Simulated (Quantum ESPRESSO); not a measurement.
# RbCl (Fm-3m): thermal conductivity from displaced supercells, part 5 of 6

How well does the lattice of RbCl conduct heat, and how do the transport settings change the answer?

Measurements to reproduce:
- thermal conductivity 2.8 W/m/K near room temperature (given in “Combining the AFLOW GIBBS and Elastic Libraries to efficiently and robustly screen thermo-mechanical properties of solids”, 2017, arXiv:1611.05714)

Quantum ESPRESSO 7.5; DFT LDA, scalar-relativistic, plane waves, GBRV ultrasoft pseudopotentials.

So far, mean eps_inf: step 5 (Born charges and dielectric tensor) 2.52.

The database entry behind the starting cell differs from later determinations by our own check (about 0.5 % short), so it need not match the best structure at ambient conditions.

### 6. Forces on a displaced cell

System of this step: RbCl. The cell holds 54 atoms: 27 Rb and 27 Cl. Its edges and angles: a = 13.522 Å, b = 13.522 Å, c = 13.522 Å, α = 60.0°, β = 60.0°, γ = 60.0°. It derives from RbCl, repeated 3×3×3.

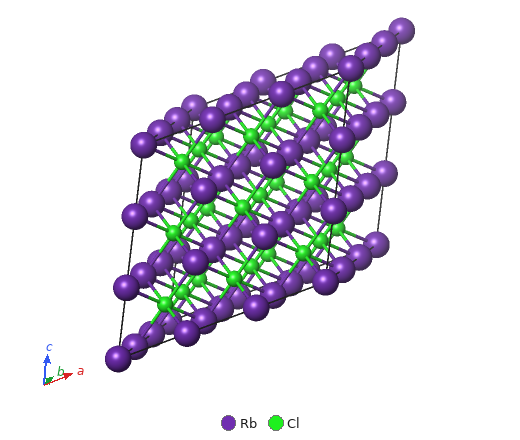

The cell of this step (rubidium purple, chlorine green). Bonds to atoms that aren't drawn are left out. Some periodic images of atoms are drawn too.

The input, disp-00001.in:

```
 &control
    calculation='scf',
    prefix='x',
    outdir='./tmp',
    pseudo_dir='./pseudo',
    tprnfor=.true.,
    disk_io='none',
 /
 &system
    ibrav=0,
    nat=54,
    ntyp=2,
    ecutwfc=40.0,
    ecutrho=240.0,
    occupations='fixed',
    nbnd=218,
 /
 &electrons
    conv_thr=1.0d-11,
    mixing_beta=0.7,
    electron_maxstep=100,
 /
ATOMIC_SPECIES
 Rb     85.4678  Rb.upf
 Cl     35.4500  Cl.upf
CELL_PARAMETERS angstrom
     0.000000000    9.561406344    9.561406344
     9.561406344    0.000000000    9.561406344
     9.561406344    9.561406344    0.000000000
ATOMIC_POSITIONS crystal
 Rb     0.001479085   0.000000000   0.000000000
 Rb     0.333333333   0.000000000   0.000000000
 Rb     0.666666667   0.000000000   0.000000000
 Rb     0.000000000   0.333333333   0.000000000
 Rb     0.333333333   0.333333333   0.000000000
 Rb     0.666666667   0.333333333   0.000000000
 Rb     0.000000000   0.666666667   0.000000000
 Rb     0.333333333   0.666666667   0.000000000
 Rb     0.666666667   0.666666667   0.000000000
 Rb     0.000000000   0.000000000   0.333333333
 Rb     0.333333333   0.000000000   0.333333333
 Rb     0.666666667   0.000000000   0.333333333
 Rb     0.000000000   0.333333333   0.333333333
 Rb     0.333333333   0.333333333   0.333333333
 Rb     0.666666667   0.333333333   0.333333333
 Rb     0.000000000   0.666666667   0.333333333
 Rb     0.333333333   0.666666667   0.333333333
 Rb     0.666666667   0.666666667   0.333333333
 Rb     0.000000000   0.000000000   0.666666667
 Rb     0.333333333   0.000000000   0.666666667
 Rb     0.666666667   0.000000000   0.666666667
 Rb     0.000000000   0.333333333   0.666666667
 Rb     0.333333333   0.333333333   0.666666667
 Rb     0.666666667   0.333333333   0.666666667
 Rb     0.000000000   0.666666667   0.666666667
 Rb     0.333333333   0.666666667   0.666666667
 Rb     0.666666667   0.666666667   0.666666667
 Cl     0.166666667   0.166666667   0.166666667
 Cl     0.500000000   0.166666667   0.166666667
 Cl     0.833333333   0.166666667   0.166666667
 Cl     0.166666667   0.500000000   0.166666667
 Cl     0.500000000   0.500000000   0.166666667
 Cl     0.833333333   0.500000000   0.166666667
 Cl     0.166666667   0.833333333   0.166666667
 Cl     0.500000000   0.833333333   0.166666667
 Cl     0.833333333   0.833333333   0.166666667
 Cl     0.166666667   0.166666667   0.500000000
 Cl     0.500000000   0.166666667   0.500000000
 Cl     0.833333333   0.166666667   0.500000000
 Cl     0.166666667   0.500000000   0.500000000
 Cl     0.500000000   0.500000000   0.500000000
 Cl     0.833333333   0.500000000   0.500000000
 Cl     0.166666667   0.833333333   0.500000000
 Cl     0.500000000   0.833333333   0.500000000
 Cl     0.833333333   0.833333333   0.500000000
 Cl     0.166666667   0.166666667   0.833333333
 Cl     0.500000000   0.166666667   0.833333333
 Cl     0.833333333   0.166666667   0.833333333
 Cl     0.166666667   0.500000000   0.833333333
 Cl     0.500000000   0.500000000   0.833333333
 Cl     0.833333333   0.500000000   0.833333333
 Cl     0.166666667   0.833333333   0.833333333
 Cl     0.500000000   0.833333333   0.833333333
 Cl     0.833333333   0.833333333   0.833333333
K_POINTS automatic
 2 2 2 0 0 0
```

On the command line:

```sh
$ OMP_NUM_THREADS=1 mpirun -n 4 pw.x -nk 4 -in disp-00001.in > disp-00001.out
```

What it wrote:

```text
[banner, memory and clock lines left out]
Program PWSCF v.7.5

     Message from routine setup:
     using ibrav=0 with symmetry is DISCOURAGED, use correct ibrav instead

     G-vector sticks info

     bravais-lattice index     =            0
     lattice parameter (alat)  =      25.5526  a.u.
     unit-cell volume          =   11797.5526 (a.u.)^3
     number of atoms/cell      =           54
     number of atomic types    =            2
     number of electrons       =       432.00
     number of Kohn-Sham states=          218
     kinetic-energy cutoff     =      40.0000  Ry
     charge density cutoff     =     240.0000  Ry
     scf convergence threshold =      1.0E-11
     mixing beta               =       0.7000
     number of iterations used =            8  plain     mixing
     Exchange-correlation=  SLA  PZ   NOGX NOGC
                           (   1   1   0   0   0   0   0)

     celldm(1)=  25.552632  celldm(2)=   0.000000  celldm(3)=   0.000000
     celldm(4)=   0.000000  celldm(5)=   0.000000  celldm(6)=   0.000000

     crystal axes: (cart. coord. in units of alat)
               a(1) = (   0.000000   0.707107   0.707107 )
               a(2) = (   0.707107   0.000000   0.707107 )
               a(3) = (   0.707107   0.707107   0.000000 )

     reciprocal axes: (cart. coord. in units 2 pi/alat)
               b(1) = ( -0.707107  0.707107  0.707107 )
               b(2) = (  0.707107 -0.707107  0.707107 )
               b(3) = (  0.707107  0.707107 -0.707107 )

     PseudoPot. # 1 for Rb read from file:
     ./pseudo/Rb.upf
     Pseudo is Ultrasoft + core correction, Zval =  9.0
     Using radial grid of  881 points,  6 beta functions with:
                l(1) =   0
                l(2) =   0
                l(3) =   1
                l(4) =   1
                l(5) =   2
                l(6) =   2
     Q(r) pseudized with  8 coefficients,  rinner =    1.900   1.900   1.900
                                                       1.900   1.900

     PseudoPot. # 2 for Cl read from file:
     ./pseudo/Cl.upf
     Pseudo is Ultrasoft + core correction, Zval =  7.0
     Using radial grid of  909 points,  6 beta functions with:
                l(1) =   0
                l(2) =   0
                l(3) =   1
                l(4) =   1
                l(5) =   2
                l(6) =   2
     Q(r) pseudized with  8 coefficients,  rinner =    1.300   1.300   1.300
                                                       1.300   1.300

     atomic species   valence    mass     pseudopotential
     Rb                9.00    85.46780     Rb( 1.00)
     Cl                7.00    35.45000     Cl( 1.00)

      4 Sym. Ops. (no inversion) found

   Cartesian axes

     site n.     atom                  positions (alat units)
         1        Rb     tau(   1) = (   0.0000000   0.0010459   0.0010459  )
         2        Rb     tau(   2) = (   0.0000000   0.2357023   0.2357023  )
         3        Rb     tau(   3) = (   0.0000000   0.4714045   0.4714045  )
         4        Rb     tau(   4) = (   0.2357023   0.0000000   0.2357023  )
         5        Rb     tau(   5) = (   0.2357023   0.2357023   0.4714045  )
         6        Rb     tau(   6) = (   0.2357023   0.4714045   0.7071068  )
         7        Rb     tau(   7) = (   0.4714045   0.0000000   0.4714045  )
         8        Rb     tau(   8) = (   0.4714045   0.2357023   0.7071068  )
         9        Rb     tau(   9) = (   0.4714045   0.4714045   0.9428090  )
        10        Rb     tau(  10) = (   0.2357023   0.2357023   0.0000000  )
        11        Rb     tau(  11) = (   0.2357023   0.4714045   0.2357023  )
        12        Rb     tau(  12) = (   0.2357023   0.7071068   0.4714045  )
        13        Rb     tau(  13) = (   0.4714045   0.2357023   0.2357023  )
        14        Rb     tau(  14) = (   0.4714045   0.4714045   0.4714045  )
        15        Rb     tau(  15) = (   0.4714045   0.7071068   0.7071068  )
        16        Rb     tau(  16) = (   0.7071068   0.2357023   0.4714045  )
[...]
20        Rb     tau(  20) = (   0.4714045   0.7071068   0.2357023  )
        21        Rb     tau(  21) = (   0.4714045   0.9428090   0.4714045  )
        22        Rb     tau(  22) = (   0.7071068   0.4714045   0.2357023  )
        23        Rb     tau(  23) = (   0.7071068   0.7071068   0.4714045  )
        24        Rb     tau(  24) = (   0.7071068   0.9428090   0.7071068  )
        25        Rb     tau(  25) = (   0.9428090   0.4714045   0.4714045  )
        26        Rb     tau(  26) = (   0.9428090   0.7071068   0.7071068  )
        27        Rb     tau(  27) = (   0.9428090   0.9428090   0.9428090  )
        28        Cl     tau(  28) = (   0.2357023   0.2357023   0.2357023  )
        29        Cl     tau(  29) = (   0.2357023   0.4714045   0.4714045  )
        30        Cl     tau(  30) = (   0.2357023   0.7071068   0.7071068  )
        31        Cl     tau(  31) = (   0.4714045   0.2357023   0.4714045  )
        32        Cl     tau(  32) = (   0.4714045   0.4714045   0.7071068  )
        33        Cl     tau(  33) = (   0.4714045   0.7071068   0.9428090  )
        34        Cl     tau(  34) = (   0.7071068   0.2357023   0.7071068  )
        35        Cl     tau(  35) = (   0.7071068   0.4714045   0.9428090  )
        36        Cl     tau(  36) = (   0.7071068   0.7071068   1.1785113  )
        37        Cl     tau(  37) = (   0.4714045   0.4714045   0.2357023  )
        38        Cl     tau(  38) = (   0.4714045   0.7071068   0.4714045  )
        39        Cl     tau(  39) = (   0.4714045   0.9428090   0.7071068  )
        40        Cl     tau(  40) = (   0.7071068   0.4714045   0.4714045  )
        41        Cl     tau(  41) = (   0.7071068   0.7071068   0.7071068  )
        42        Cl     tau(  42) = (   0.7071068   0.9428090   0.9428090  )
        43        Cl     tau(  43) = (   0.9428090   0.4714045   0.7071068  )
[...]
47        Cl     tau(  47) = (   0.7071068   0.9428090   0.4714045  )
        48        Cl     tau(  48) = (   0.7071068   1.1785113   0.7071068  )
        49        Cl     tau(  49) = (   0.9428090   0.7071068   0.4714045  )
        50        Cl     tau(  50) = (   0.9428090   0.9428090   0.7071068  )
        51        Cl     tau(  51) = (   0.9428090   1.1785113   0.9428090  )
        52        Cl     tau(  52) = (   1.1785113   0.7071068   0.7071068  )
        53        Cl     tau(  53) = (   1.1785113   0.9428090   0.9428090  )
        54        Cl     tau(  54) = (   1.1785113   1.1785113   1.1785113  )

     number of k points=     5
                       cart. coord. in units 2pi/alat
[...]
total energy              =   -2344.60542210 Ry
     estimated scf accuracy    <       0.40123862 Ry

     iteration #  3     ecut=    40.00 Ry     beta= 0.70
     Davidson diagonalization with overlap
     ethr =  9.29E-05,  avg # of iterations =  2.0

     negative rho (up, down):  2.126E+00 0.000E+00

     total energy              =   -2344.68741380 Ry
     estimated scf accuracy    <       0.00816037 Ry

     iteration #  4     ecut=    40.00 Ry     beta= 0.70
     Davidson diagonalization with overlap
     ethr =  1.89E-06,  avg # of iterations =  4.0

     negative rho (up, down):  2.122E+00 0.000E+00

     total energy              =   -2344.68875195 Ry
     estimated scf accuracy    <       0.00035439 Ry

     iteration #  5     ecut=    40.00 Ry     beta= 0.70
     Davidson diagonalization with overlap
     ethr =  8.20E-08,  avg # of iterations =  4.0

     negative rho (up, down):  2.120E+00 0.000E+00

     total energy              =   -2344.68881849 Ry
     estimated scf accuracy    <       0.00001860 Ry

     iteration #  6     ecut=    40.00 Ry     beta= 0.70
     Davidson diagonalization with overlap
     ethr =  4.31E-09,  avg # of iterations =  4.8

     negative rho (up, down):  2.120E+00 0.000E+00

     total energy              =   -2344.68882715 Ry
     estimated scf accuracy    <       0.00000212 Ry

     iteration #  7     ecut=    40.00 Ry     beta= 0.70
     Davidson diagonalization with overlap
     ethr =  4.90E-10,  avg # of iterations =  2.8

     negative rho (up, down):  2.120E+00 0.000E+00

     total energy              =   -2344.68882756 Ry
     estimated scf accuracy    <       0.00000006 Ry

     iteration #  8     ecut=    40.00 Ry     beta= 0.70
     Davidson diagonalization with overlap
     ethr =  1.49E-11,  avg # of iterations =  5.0

     negative rho (up, down):  2.120E+00 0.000E+00

     total energy              =   -2344.68882762 Ry
     estimated scf accuracy    <       0.00000001 Ry

     iteration #  9     ecut=    40.00 Ry     beta= 0.70
     Davidson diagonalization with overlap
     ethr =  2.58E-12,  avg # of iterations =  2.4

     negative rho (up, down):  2.120E+00 0.000E+00

     total energy              =   -2344.68882762 Ry
     estimated scf accuracy    <          1.1E-09 Ry

     iteration # 10     ecut=    40.00 Ry     beta= 0.70
     Davidson diagonalization with overlap
     ethr =  2.61E-13,  avg # of iterations =  3.2

     negative rho (up, down):  2.120E+00 0.000E+00

     total energy              =   -2344.68882762 Ry
     estimated scf accuracy    <          1.3E-10 Ry

     iteration # 11     ecut=    40.00 Ry     beta= 0.70
     Davidson diagonalization with overlap
     ethr =  1.00E-13,  avg # of iterations =  1.8

     negative rho (up, down):  2.120E+00 0.000E+00

     total energy              =   -2344.68882762 Ry
     estimated scf accuracy    <          4.3E-11 Ry

     iteration # 12     ecut=    40.00 Ry     beta= 0.70
     Davidson diagonalization with overlap
     ethr =  1.00E-13,  avg # of iterations =  1.0

     negative rho (up, down):  2.120E+00 0.000E+00

     End of self-consistent calculation

          k = 0.0000 0.0000 0.0000 ( 50557 PWs)   bands (ev):

   -22.1715 -22.1526 -22.1521 -22.1510 -22.1509 -22.1508 -22.1506 -22.1497
   -22.1495 -22.1455 -22.1454 -22.1447 -22.1446 -22.1443 -22.1441 -22.1395
   -22.1392 -22.1390 -22.1381 -22.1381 -22.1377 -22.1376 -22.1372 -22.1371
   -22.1362 -22.1361 -22.1348 -10.6261 -10.6229 -10.6229 -10.6221 -10.6221
   -10.6221 -10.6213 -10.6188 -10.5690 -10.5667 -10.5636 -10.5630 -10.5630
   -10.5628 -10.5628 -10.5626 -10.5625 -10.5620 -10.5596 -10.5572 -10.5420
   -10.5392 -10.5385 -10.5377 -10.5376 -10.5352 -10.5350  -6.5036  -6.5034
    -6.5026  -6.5025  -6.5024  -6.5020  -6.5020  -6.5015  -6.5015  -6.5014
    -6.5006  -6.5003  -6.3837  -6.3836  -6.3828  -6.3827  -6.3819  -6.3818
    -6.3358  -6.3357  -6.3355  -6.3355  -6.3350  -6.3349  -6.3349  -6.3349
    -6.3344  -6.3343  -6.3341  -6.3341  -6.2917  -6.2913  -6.2910  -6.2910
    -6.2908  -6.2906  -6.2906  -6.2904  -6.2902  -6.2902  -6.2899  -6.2895
    -6.2586  -6.2585  -6.2584  -6.2583  -6.2581  -6.2580  -6.2580  -6.2580
    -6.2578  -6.2577  -6.2575  -6.2574  -6.2317  -6.2315  -6.2314  -6.2314
    -6.2305  -6.2305  -6.2304  -6.2303  -6.2303  -6.2302  -6.2302  -6.2302
    -6.2295  -6.2293  -6.2293  -6.2290  -6.2190  -6.2189  -6.2187  -6.1785
[...]
6.3292   7.5667

          k =-0.3536-0.3536 0.3536 ( 50502 PWs)   bands (ev):

[...]
7.0372   7.0372

          k =-0.7071 0.0000 0.0000 ( 50384 PWs)   bands (ev):

[...]
7.1337   7.1337

          k =-0.3536-0.3536-0.3536 ( 50502 PWs)   bands (ev):

[...]
7.0363   7.0380

          k = 0.0000-0.7071 0.0000 ( 50384 PWs)   bands (ev):

[...]
0.7947   0.7955   0.7956   0.9779   0.9797   1.0206   1.0212   1.0214
     1.0219   1.0740   1.0746   1.0756   1.0756   1.0758   1.0758   1.0767
     1.0772   1.1107   1.1108   1.1119   1.1123   1.1124   1.1128   1.1129
     1.1131   1.1141   1.1141   1.1144   1.1150   1.1153   1.1153   1.1160
     1.1167   1.1559   1.1560   1.1571   1.1573   1.1622   1.1892   1.1897
     1.1898   1.1903   1.2949   1.2961   1.2962   1.2973   1.3075   1.3079
     1.3091   1.3093   1.3095   1.3097   1.3110   1.3113   1.3742   1.3753
     1.3759   1.3772   1.3843   1.3843   1.4322   1.4322   1.4339   1.4339
     7.1329   7.1344

     highest occupied, lowest unoccupied level (ev):     1.4763    6.3292

!    total energy              =   -2344.68882762 Ry
     estimated scf accuracy    <          1.7E-12 Ry

     The total energy is the sum of the following terms:
     one-electron contribution =    -487.08095407 Ry
     hartree contribution      =     394.53819893 Ry
     xc contribution           =    -608.38646161 Ry
     ewald contribution        =   -1643.75961088 Ry

     convergence has been achieved in  12 iterations

     negative rho (up, down):  2.120E+00 0.000E+00

     Forces acting on atoms (cartesian axes, Ry/au):

     atom    1 type  1   force =    -0.00000000   -0.00125204   -0.00125204
     atom    2 type  1   force =     0.00000000    0.00013551    0.00013551
     atom    3 type  1   force =     0.00000000    0.00013512    0.00013512
     atom    4 type  1   force =     0.00009769   -0.00002928    0.00003579
     atom    5 type  1   force =     0.00000067    0.00001851    0.00001751
     atom    6 type  1   force =    -0.00009919    0.00003793   -0.00002866
     atom    7 type  1   force =     0.00009919   -0.00002866    0.00003793
     atom    8 type  1   force =    -0.00009769    0.00003579   -0.00002928
     atom    9 type  1   force =    -0.00000067    0.00001751    0.00001851
     atom   10 type  1   force =     0.00009769    0.00003579   -0.00002928
     atom   11 type  1   force =     0.00000067    0.00001751    0.00001851
     atom   12 type  1   force =    -0.00009919   -0.00002866    0.00003793
     atom   13 type  1   force =     0.00001944   -0.00000136   -0.00000136
     atom   14 type  1   force =    -0.00002045   -0.00000252   -0.00000252
     atom   15 type  1   force =    -0.00000398    0.00000412    0.00000412
     atom   16 type  1   force =     0.00000000   -0.00006282   -0.00006033
[...]
atom   47 type  2   force =    -0.00000000   -0.00004210   -0.00004233
     atom   48 type  2   force =    -0.00000000    0.00039663    0.00006407
     atom   49 type  2   force =    -0.00002589    0.00000091   -0.00001636
     atom   50 type  2   force =     0.00002573   -0.00001645    0.00000085
     atom   51 type  2   force =    -0.00000058    0.00001636    0.00001510
     atom   52 type  2   force =     0.00000244    0.00006252    0.00006252
     atom   53 type  2   force =     0.00004311   -0.00002715   -0.00002715
     atom   54 type  2   force =    -0.00004111   -0.00002562   -0.00002562

     Total force =     0.002019     Total SCF correction =     0.000001
     Message from routine punch:
     Nothing written, as per user request (disk_io='none')
```

Wall time 29 min (4 MPI ranks of Arm Neoverse V2, shared host); 1.9 h of CPU time.

At this level the gap is 4.85 eV on the k-mesh of the self-consistent run, which can miss the band edges.

(Continued in part 6 of 6.)

[Logs are printed without paths, hosts, clocks, repeated set-up lines and the standing remarks that a program may print on its own settings, such as how far it seeks lower states.]

[Hosts, paths, dates, database ids (printed as entryN), source tags and the programs' standing remarks are cut or masked in the printed files.]

[A step with changed settings may run another functional than the one named; its input shows which.]

[Of the runs on displaced cells, only some may be shown.]
